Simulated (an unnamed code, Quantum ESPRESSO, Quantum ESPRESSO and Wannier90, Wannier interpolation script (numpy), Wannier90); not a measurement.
**MnO: anomalous Hall and Nernst conductivities from Wannier functions**

Aim: the intrinsic anomalous Hall and Nernst conductivities of MnO, and how far they are converged.

Calculated with Quantum ESPRESSO and Wannier90; PBE, plane waves, spinors with spin–orbit coupling; Wannier interpolation.

## 1. Set-up

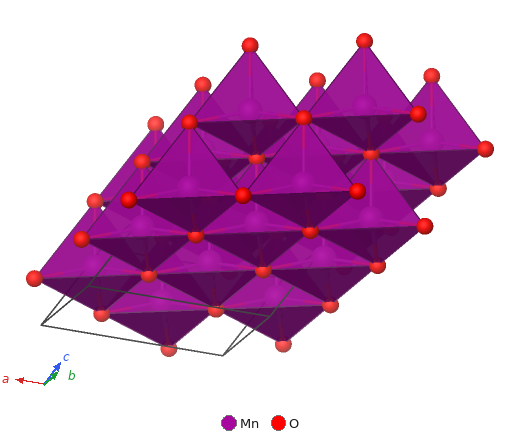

The cell as given, from a free direction (manganese purple, oxygen red). 1×3×2 cells are drawn. This picture shows the conventional cell, with its axes. Some periodic images of atoms are drawn too.

Coordinates:

```cif
data_structure
_symmetry_space_group_name_H-M 'P 1'
_symmetry_Int_Tables_number 1
_cell_length_a 3.4317
_cell_length_b 3.4317
_cell_length_c 3.4404
_cell_angle_alpha 119.964
_cell_angle_beta 119.964
_cell_angle_gamma 60.044
_cell_volume 28.67
loop_
_atom_site_label
_atom_site_type_symbol
_atom_site_fract_x
_atom_site_fract_y
_atom_site_fract_z
_atom_site_occupancy
Mn1 Mn 0.50020 0.50020 0.50067 1
O2 O 0.74980 0.74980 0.24934 1
```

The cell is taken from the Materials Project. The cell comes from a database of computed structures and need not be a phase that has been made.

## 2. SCF on spinors

Without spin–orbit coupling the anomalous Hall conductivity of a collinear magnet vanishes, so the run uses two-component states. It also sets the energy scale for the windows of the Wannier step. With the coupling on, the direction of the moments lowers the symmetry and decides which components may be finite.

Starting order: parallel moments, majority spin along (-0.58, 0.00, 0.82).

File scf.in:

```
&control
  calculation = 'scf', prefix = 'w', outdir = './tmp', pseudo_dir = './pseudo'
/
&system
  ibrav = 0, nat = 2, ntyp = 2
  ecutwfc = 82
  occupations = 'smearing', smearing = 'fd', degauss = 0.003675
  nbnd = 31
  noncolin = .true., lspinorb = .true.
  starting_magnetization(1) = 0.450, angle1(1) = 35.2296, angle2(1) = 180.0000
/
&electrons
  conv_thr = 1e-09, mixing_beta = 0.2, mixing_mode = 'plain', electron_maxstep = 100
/
CELL_PARAMETERS angstrom
 2.97129352 -1.71698138 0.00000000
 2.97129352 1.71698138 0.00000000
 -1.98462875 0.00000000 2.81030925
ATOMIC_SPECIES
 Mn 1.0 Mn.upf
 O 1.0 O.upf
ATOMIC_POSITIONS crystal
 Mn 0.50019900 0.50019900 0.50066500
 O 0.74980250 0.74980250 0.24933600
K_POINTS automatic
 10 10 9 0 0 0
```

Run with:

```sh
$ OMP_NUM_THREADS=1 mpirun -n 2 pw.x -nk 2 -in scf.in > scf.out
```

The program printed:

```text
[excerpt: banner, timings and solver notes left out]
Program PWSCF v.7.5 starts
     bravais-lattice index     =            0
     lattice parameter (alat)  =       6.4850  a.u.
     unit-cell volume          =     193.5048 (a.u.)^3
     number of atoms/cell      =            2
     number of atomic types    =            2
     number of electrons       =        21.00
     number of Kohn-Sham states=           31
     kinetic-energy cutoff     =      82.0000  Ry
     charge density cutoff     =     328.0000  Ry
     scf convergence threshold =      1.0E-09
     mixing beta               =       0.2000
     number of iterations used =            8  plain     mixing
     Exchange-correlation= PBE
                           (   1   4   3   4   0   0   0)
     Noncollinear calculation with spin-orbit
     celldm(1)=   6.484986  celldm(2)=   0.000000  celldm(3)=   0.000000
     celldm(4)=   0.000000  celldm(5)=   0.000000  celldm(6)=   0.000000
     crystal axes: (cart. coord. in units of alat)
               a(1) = (   0.865836  -0.500329   0.000000 )
               a(2) = (   0.865836   0.500329   0.000000 )
               a(3) = (  -0.578321   0.000000   0.818925 )
     reciprocal axes: (cart. coord. in units 2 pi/alat)
               b(1) = (  0.577477 -0.999343  0.407812 )
               b(2) = (  0.577477  0.999343  0.407812 )
               b(3) = ( -0.000000  0.000000  1.221114 )
     PseudoPot. # 1 for Mn read from file:
     ./pseudo/Mn.upf
     Pseudo is Norm-conserving + core correction, Zval = 15.0
     Generated using ONCVPSP code by D. R. Hamann
     PseudoPot. # 2 for O  read from file:
     ./pseudo/O.upf
     Pseudo is Norm-conserving + core correction, Zval =  6.0
     Generated using ONCVPSP code by D. R. Hamann
     atomic species   valence    mass     pseudopotential
     Mn               15.00     1.00000     Mn( 1.00)
     O                 6.00     1.00000     O ( 1.00)
      2 Sym. Ops. (no inversion) found
   Cartesian axes
     site n.     atom                  positions (alat units)
         1        Mn     tau(   1) = (   0.5766349  -0.0000000   0.4100069  )
         2        O      tau(   2) = (   1.1542150   0.0000000   0.2041874  )
     number of k points=   455  Fermi-Dirac smearing, width (Ry)=  0.0037
     Number of k-points >= 100: set verbosity='high' to print them.
     Dense  grid:    19549 G-vectors     FFT dimensions: (  40,  40,  40)
     Estimated max dynamical RAM per process >     583.09 MB
[... cut ...]
     estimated scf accuracy    <          7.0E-09 Ry
     total magnetization       =    -2.88     0.00     4.08 Bohr mag/cell
     absolute magnetization    =     5.00 Bohr mag/cell
     iteration # 13     ecut=    82.00 Ry     beta= 0.20
 ==============================================================================
     atom number    1 relative position :    0.5766  -0.0000   0.4100
     charge :    12.345142  (integrated on a sphere of radius 0.253)
     magnetization :         -2.327222   -0.000000    3.295429
     magnetization/charge:   -0.188513   -0.000000    0.266941
     polar coord.: r, theta, phi [deg] :     4.034329   35.229624 -180.000000
 ==============================================================================
 ==============================================================================
     atom number    2 relative position :    1.1542   0.0000   0.2042
     charge :     5.692875  (integrated on a sphere of radius 0.253)
     magnetization :         -0.120523    0.000000    0.170664
     magnetization/charge:   -0.021171    0.000000    0.029979
     polar coord.: r, theta, phi [deg] :     0.208931   35.229707  180.000000
 ==============================================================================
     End of self-consistent calculation
     Number of k-points >= 100: set verbosity='high' to print the bands.
     the Fermi energy is     9.3408 ev
!    total energy              =    -250.91076737 Ry
     estimated scf accuracy    <          2.9E-10 Ry
     smearing contrib. (-TS)   =      -0.00011098 Ry
     internal energy E=F+TS    =    -250.91065639 Ry
     The total energy is F=E-TS. E is the sum of the following terms:
     one-electron contribution =    -137.29970242 Ry
     hartree contribution      =      77.54451339 Ry
     xc contribution           =     -45.10223003 Ry
     ewald contribution        =    -146.05323733 Ry
     total magnetization       =    -2.88     0.00     4.08 Bohr mag/cell
     absolute magnetization    =     5.00 Bohr mag/cell
     convergence has been achieved in  13 iterations
     XML data file, charge density, pseudopotentials, collected wavefunctions
     Called by init_run:
     Called by electrons:
     Called by c_bands:
     Called by *egterg:
     Called by h_psi:
                                        0.00s GPU  (   10604 calls)
     General routines
     Parallel routines
=------------------------------------------------------------------------------=
   JOB DONE.
=------------------------------------------------------------------------------=
=------------------------------------------------------------------------------=
   JOB DONE.
=------------------------------------------------------------------------------=
```

It took 10 min on 2 MPI ranks of Arm Neoverse V2, shared host; 20 min of CPU time.

This step gave:

```yaml
fermi_energy: 9.341 eV
magnetization: -2.88, 0, 4.08 μB
absolute_magnetization: 5 μB
```

Spin moment in the sphere by atom:

```csv
atom,x (μB),y (μB),z (μB),size
Mn1,-2.33,0.00,3.30,4.03
O2,-0.12,0.00,0.17,0.21
```

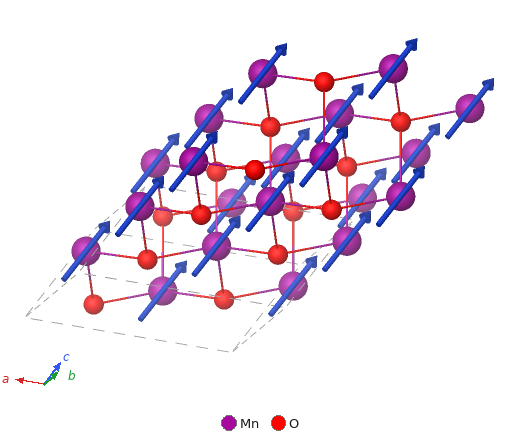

Spin moment in the sphere as arrows, the longest 4.03 μB. 1×3×2 conventional cells are drawn. Some periodic images of atoms are drawn too.

The run ends ferromagnetic, in the typed pattern.

## 3. Reference path

A path that lies mostly off the mesh serves as the test of the interpolation.

File bands.in:

```
&control
  calculation = 'bands', prefix = 'w', outdir = './tmp', pseudo_dir = './pseudo', verbosity = 'low'
/
&system
  ibrav = 0, nat = 2, ntyp = 2
  ecutwfc = 82
  occupations = 'smearing', smearing = 'fd', degauss = 0.003675
  nbnd = 31
  noncolin = .true., lspinorb = .true.
  starting_magnetization(1) = 0.450, angle1(1) = 35.2296, angle2(1) = 180.0000
/
&electrons
  conv_thr = 1e-09, mixing_beta = 0.2, mixing_mode = 'plain', electron_maxstep = 100, diago_full_acc = .true.
/
CELL_PARAMETERS angstrom
 2.97129352 -1.71698138 0.00000000
 2.97129352 1.71698138 0.00000000
 -1.98462875 0.00000000 2.81030925
ATOMIC_SPECIES
 Mn 1.0 Mn.upf
 O 1.0 O.upf
ATOMIC_POSITIONS crystal
 Mn 0.50019900 0.50019900 0.50066500
 O 0.74980250 0.74980250 0.24933600
K_POINTS crystal_b
6
 0.00000000 0.00000000 0.00000000 10
 -0.37511184 0.37511184 0.00000000 10
 -0.62488816 -0.37511184 0.00000000 10
 -0.50000000 -0.50000000 0.00000000 10
 0.00000000 0.00000000 0.00000000 10
 -0.50000000 -0.50000000 0.50000000 10
```

Run with:

```sh
$ OMP_NUM_THREADS=1 mpirun -n 2 pw.x -nk 2 -in bands.in > bands.out
```

The program printed:

```text
[excerpt: banner, timings and solver notes left out]
[banner, memory and clock lines left out]
     bravais-lattice index     =            0
     lattice parameter (alat)  =       6.4850  a.u.
     unit-cell volume          =     193.5048 (a.u.)^3
     number of atoms/cell      =            2
     number of atomic types    =            2
     number of electrons       =        21.00
     number of Kohn-Sham states=           31
     kinetic-energy cutoff     =      82.0000  Ry
     charge density cutoff     =     328.0000  Ry
     Exchange-correlation= PBE
[...]
6.7295   6.7629   6.9178   8.5572   8.5925  11.0104  11.2709  11.2971
    12.2848  12.3242  12.9281  14.2107  14.7607  16.3636  20.6739
          k =-0.5775 0.0000 0.2027 (  2448 PWs)   bands (ev):
   -72.0701 -67.5591 -41.4813 -41.0839 -40.5782 -36.5542 -36.1566 -35.7893
    -9.4275  -9.0255   3.0092   3.7072   3.9580   3.9700   5.1760   5.1893
     6.7441   6.7764   6.8616   8.5274   8.5635  10.9769  11.2949  11.3221
    12.2471  12.2875  13.2202  14.4001  14.4681  16.1781  20.6441
     XML data file, pseudopotentials, collected wavefunctions
                                        0.00s GPU  (     902 calls)
                                        0.00s GPU  (     902 calls)
```

Run time: 36 s. Hardware: 2 MPI ranks.

## 4. Non-self-consistent run

This interface needs every point of a uniform mesh, without symmetry, and many empty states for the outer window.

File nscf.in:

```
&control
  calculation = 'nscf', prefix = 'w', outdir = './tmp', pseudo_dir = './pseudo', verbosity = 'low'
/
&system
  ibrav = 0, nat = 2, ntyp = 2
  ecutwfc = 82
  occupations = 'smearing', smearing = 'fd', degauss = 0.003675
  nbnd = 40
  noncolin = .true., lspinorb = .true.
  starting_magnetization(1) = 0.450, angle1(1) = 35.2296, angle2(1) = 180.0000
  nosym = .true., noinv = .true.
/
&electrons
  conv_thr = 1e-09, mixing_beta = 0.2, mixing_mode = 'plain', electron_maxstep = 100, diago_full_acc = .true.
/
CELL_PARAMETERS angstrom
 2.97129352 -1.71698138 0.00000000
 2.97129352 1.71698138 0.00000000
 -1.98462875 0.00000000 2.81030925
ATOMIC_SPECIES
 Mn 1.0 Mn.upf
 O 1.0 O.upf
ATOMIC_POSITIONS crystal
 Mn 0.50019900 0.50019900 0.50066500
 O 0.74980250 0.74980250 0.24933600
K_POINTS crystal
125
 0.0000000000 0.0000000000 0.0000000000 0.00800000
 0.0000000000 0.0000000000 0.2000000000 0.00800000
 0.0000000000 0.0000000000 0.4000000000 0.00800000
 ... (the rest of the uniform mesh)
```

Run with:

```sh
$ OMP_NUM_THREADS=1 mpirun -n 2 pw.x -nk 2 -in nscf.in > nscf.out
```

The program printed:

```text
[excerpt: banner, timings and solver notes left out]
[banner, memory and clock lines left out]
     bravais-lattice index     =            0
     lattice parameter (alat)  =       6.4850  a.u.
     unit-cell volume          =     193.5048 (a.u.)^3
     number of atoms/cell      =            2
     number of atomic types    =            2
     number of electrons       =        21.00
     number of Kohn-Sham states=           40
     kinetic-energy cutoff     =      82.0000  Ry
     charge density cutoff     =     328.0000  Ry
[...]
new r_m :   0.2529 (alat units)  1.6398 (a.u.) for type    2
     The potential is recalculated from file :
     ./tmp/w.save/charge-density
     Starting wfcs are   28 randomized atomic wfcs +   12 random wfcs
     Band Structure Calculation
     End of band structure calculation
     Number of k-points >= 100: set verbosity='high' to print the bands.
     the Fermi energy is     9.3470 ev
     (compare with:     9.3408 eV, computed in scf)
     XML data file, pseudopotentials, collected wavefunctions
                                        0.00s GPU  (    2143 calls)
                                        0.00s GPU  (    2143 calls)
```

Wall time 1.9 min (2 MPI ranks); 3.8 min of CPU time.

## 5. The interface to Wannier90

Overlaps between neighbouring points give spreads and the position operator; the spin matrices serve the spin current.

File pw2wan.in:

```
&inputpp
  outdir = './tmp', prefix = 'w', seedname = 'w'
  write_mmn = .true., write_amn = .true., write_spn = .true., spn_formatted = .true.
/
```

Run with:

```sh
$ OMP_NUM_THREADS=1 mpirun -n 2 pw2wannier90.x -in pw2wan.in > pw2wannier90.out
```

The program printed:

```text
[excerpt: banner, timings and solver notes left out]
[banner, memory and clock lines left out]
     Reading nscf_save data
     ./tmp/w.save/
     IMPORTANT: XC functional enforced from input :
     Exchange-correlation= PBE
                           (   1   4   3   4   0   0   0)
     Any further DFT definition will be discarded
     Please, verify this is what you really want
     Reading collected, re-writing distributed wavefunctions
      Spin CASE ( non-collinear )
  Wannier mode is: standalone
  -----------------
  *** Reading nnkp
  -----------------
[...]
0.576634   -0.000000    0.410011  2  1  1    1.000000
[... cut ...]
  *** Compute  A projections
  Number of local k points =      125
  AMN calculated
  ---------------
  *** Compute  M
  ---------------
  Number of local k points =      125
  MMN calculated
  ------------------
  *** Compute  Spin
  ------------------
  Number of local k points =      125
  SPIN calculated
  *** Orbital terms are not computed
  *** SHC terms are not computed
  ----------------
  *** Write bands
  ----------------
  *** Plot info is not printed
  *** Parity info is not printed
  ------------
  *** Stop pp
  ------------
     Internal routines:
     Internal routines:
```

Elapsed: 45 s, on 2 MPI ranks; 89 s of CPU time.

## 6. Wannier90

The subspace is chosen for smoothness across the zone with the frozen states kept; with no localisation steps the functions are the projections of the trial orbitals on that subspace.

File w.win:

```
num_wann = 20
num_bands = 32
exclude_bands = 1-8
dis_win_max = 26.76
dis_froz_max = 12.34
dis_num_iter = 100
dis_conv_tol = 1e-7
dis_mix_ratio = 0.8
num_iter = 0
conv_tol = 1e-6
conv_window = 4
num_print_cycles = 50
guiding_centres = true
spinors = true
spn_formatted = true
write_u_matrices = true
begin projections
f=0.500199,0.500199,0.500665:s;d
f=0.749803,0.749803,0.249336:s;p
end projections
begin unit_cell_cart
ang
 2.97129352 -1.71698138 0.00000000
 2.97129352 1.71698138 0.00000000
 -1.98462875 0.00000000 2.81030925
end unit_cell_cart
begin atoms_frac
Mn 0.50019900 0.50019900 0.50066500
O 0.74980250 0.74980250 0.24933600
end atoms_frac
mp_grid = 5 5 5
begin kpoints
 0.0000000000 0.0000000000 0.0000000000
 0.0000000000 0.0000000000 0.2000000000
 0.0000000000 0.0000000000 0.4000000000
 ... (the rest of the uniform mesh)
end kpoints
```

Run with:

```sh
$ OMP_NUM_THREADS=1 mpirun -n 2 wannier90.x w > wannier90.out
```

The program printed:

```text
[excerpt: banners, tables of k-points and intermediate centres left out]
                                    SYSTEM
                                    ------
                              Lattice Vectors (Ang)
                    a_1     2.971294  -1.716981   0.000000
                    a_2     2.971294   1.716981   0.000000
                    a_3    -1.984629   0.000000   2.810309
                   Unit Cell Volume:      28.67446  (Ang^3)
                        Reciprocal-Space Vectors (Ang^-1)
                    b_1     1.057315  -1.829719   0.746671
                    b_2     1.057315   1.829719   0.746671
                    b_3    -0.000000   0.000000   2.235763
 *----------------------------------------------------------------------------*
 |   Site       Fractional Coordinate          Cartesian Coordinate (Ang)     |
 +----------------------------------------------------------------------------+
 | mn   1   0.50020   0.50020   0.50067   |    1.97884   0.00000   1.40702    |
 | o    1   0.74980   0.74980   0.24934   |    3.96093  -0.00000   0.70071    |
 *----------------------------------------------------------------------------*
                                ------------
                                K-POINT GRID
[... cut ...]
  WF centre and spread    2  (  1.090228,  0.000000,  2.020379 )     3.58753605
  WF centre and spread    3  (  1.977705, -0.000000,  1.355565 )     0.59971146
  WF centre and spread    4  (  1.972159,  0.000000,  1.334894 )     0.73814706
  WF centre and spread    5  (  1.977776,  0.000000,  1.428900 )     0.58508995
  WF centre and spread    6  (  1.978914,  0.000000,  1.441189 )     0.72959477
  WF centre and spread    7  (  1.980222,  0.000000,  1.428822 )     0.59092167
  WF centre and spread    8  (  1.975167,  0.000000,  1.449115 )     0.74555058
  WF centre and spread    9  (  1.944092, -0.000000,  1.410842 )     0.60010378
  WF centre and spread   10  (  1.927203, -0.000000,  1.412189 )     0.76305489
  WF centre and spread   11  (  2.012503, -0.000000,  1.410393 )     0.59930442
  WF centre and spread   12  (  2.024079,  0.000000,  1.405355 )     0.72659900
  WF centre and spread   13  (  3.961219,  0.000000,  0.701843 )     0.62793459
  WF centre and spread   14  (  3.957936,  0.000000,  0.703123 )     0.64636772
  WF centre and spread   15  (  3.962304,  0.000000,  0.695455 )     0.82553849
  WF centre and spread   16  (  3.966292,  0.000000,  0.688934 )     0.78082966
  WF centre and spread   17  (  3.931228,  0.000000,  0.710497 )     0.95281278
  WF centre and spread   18  (  3.914408,  0.000000,  0.730918 )     1.00253979
  WF centre and spread   19  (  3.994757,  0.000000,  0.712750 )     0.99700164
  WF centre and spread   20  (  3.984099,  0.000000,  0.698224 )     0.82949658
  Sum of centres and spreads ( 54.715542,  0.000001, 23.857396 )    21.48963533
         Spreads (Ang^2)       Omega I      =    14.284051346
        ================       Omega D      =     1.844751547
                               Omega OD     =     5.360832436
    Final Spread (Ang^2)       Omega Total  =    21.489635329
 Writing checkpoint file w.chk... done
 *---------------------------------------------------------------------------*
 |                               PLOTTING                                    |
 *---------------------------------------------------------------------------*
 *===========================================================================*
 *===========================================================================*
 All done: wannier90 exiting
```

Wannier90's subspace iteration was stopped at its cap, which is common practice; the check of the interpolation is the first test of the model.

Numbers from this step:

```
gauge-invariant spread : 14.28 Å²
diagonal spread        : 1.845 Å²
off-diagonal spread    : 5.361 Å²
total spread           : 21.49 Å²
```

(Part 1 of 3 ends here.)

[Logs and program files are shortened in this print: banners, set-up blocks, solver, clock and traceback lines can be left out without a mark of their own.]

[Logs are printed without paths, hosts, clocks, repeated set-up lines and the standing remarks that a program may print on its own settings, such as how far it seeks lower states.]

[Hosts, paths, dates, database ids (printed as entryN), source tags and the programs' standing remarks are cut or masked in the printed files.]

[Where a cell is said to come from a database of computed structures, the database is the Materials Project.]

[Lattice constants of own cells that a recipe calls measured were typed without a cited source.]
